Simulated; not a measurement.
System: AgBr, space group F-43m.

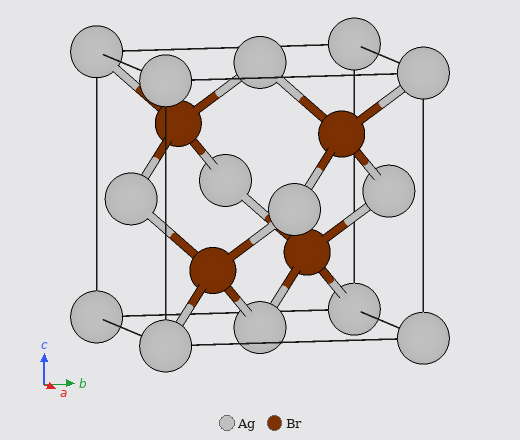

The structure (silver light grey, bromine brown). Bonds to atoms that aren't drawn are left out. Some periodic images of atoms are drawn too.

The structure is cubic, space group F-43m (No. 216). Conventional cell: a = 6.029 Å, b = 6.029 Å, c = 6.029 Å, α = 90.00°, β = 90.00°, γ = 90.00°. Nearest to Ag lie 4 Br at 2.61 Å. Nearest to Br lie 4 Ag at 2.61 Å. Farther neighbours and most contacts between anions are not listed.

```cif
data_structure
_symmetry_space_group_name_H-M 'P 1'
_symmetry_Int_Tables_number 1
_cell_length_a 4.2630
_cell_length_b 4.2630
_cell_length_c 4.2630
_cell_angle_alpha 60.000
_cell_angle_beta 60.000
_cell_angle_gamma 60.000
_cell_volume 54.78
loop_
_atom_site_label
_atom_site_type_symbol
_atom_site_fract_x
_atom_site_fract_y
_atom_site_fract_z
_atom_site_occupancy
Ag1 Ag 0.00000 0.00000 0.00000 1
Br2 Br 0.25000 0.25000 0.25000 1
```

Level of theory: DFT LDA, scalar-relativistic, plane waves, norm-conserving pseudopotentials. Settings: cutoff 1170.09 eV, 4×4×4 k-mesh, fixed occupations, PAW set nc. Per-atom tensors converge slowly with mesh and cutoff; their sum gives the piezoelectric tensor, a small difference of large terms that needs a finer mesh than either alone.

No LO-TO term; unit eigenvectors of the mass-weighted matrix.

**Question.** Predict the vibrational modes at Γ.

2 atoms give 6 modes, of which three are translations at zero and 3 are optical. In the optical mode the centre of mass rests, so Br takes the share M(Ag)/(M(Br) + M(Ag)) = 57 % of the kinetic energy. The highest mode in this list at Γ, 126.9 cm⁻¹, has its largest share on Br (57 % of the kinetic energy).

The modes at Γ (shares of kinetic energy by element, %):

| mode | frequency (cm⁻¹) | symmetry | Ag % | Br % |
| --- | --- | --- | --- | --- |
| 1 | 0.0 | T2 | 57 | 43 |
| 2 | 0.0 | T2 | 57 | 43 |
| 3 | 0.0 | T2 | 57 | 43 |
| 4 | 126.9 | T2 | 43 | 57 |
| 5 | 126.9 | T2 | 43 | 57 |
| 6 | 126.9 | T2 | 43 | 57 |

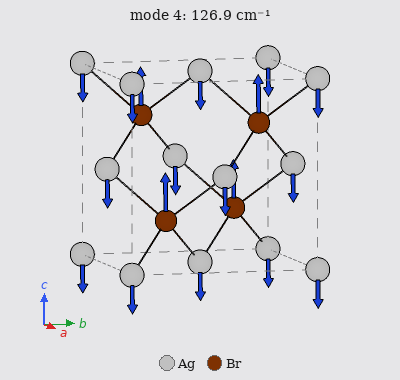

Displacement patterns of mode 4 at Γ; arrows are exaggerated.

Measured cost of this study's runs, whether or not they are used above (LDA, AgBr, 2 atoms, cutoff 1170.1 eV), all on 4 threads of Intel Xeon at 2.50GHz (Skylake/Cascade Lake), shared host:

| run | k-mesh | dense mesh | runs | wall time |
| --- | --- | --- | --- | --- |
| SCF | 6×6×6 | – | 1 | 7.3 s |
| cell relaxation | 8×8×8 | – | 3 | 26 to 58 s each |
| SCF, dense-mesh levels and bands, from a saved state | 8×8×8 | 14×14×14 | 1 | 24 s |
| SCF and states at listed k-points, from a saved state | 8×8×8 | – | 1 | 21 s |
| DFPT phonons and electron-phonon coupling | 6×6×6 | – | 1 | 3.3 min |
| DFPT phonons and dynamical quadrupoles | 8×8×8 | – | 1 | 84 min |
| DFPT phonons and dynamical quadrupoles | 4×4×4 | – | 1 | 6.4 min |

Each time is that of one step. Some steps read the files of earlier runs, which need not all be listed here.

[Launcher and loader lines and one remark on files are left out of these logs.]

[Logs are printed without paths, hosts, clocks, repeated set-up lines and the standing remarks that a program may print on its own settings, such as how far it seeks lower states.]

[Hosts, paths, dates, database ids (printed as entryN), source tags and the programs' standing remarks are cut or masked in the printed files.]
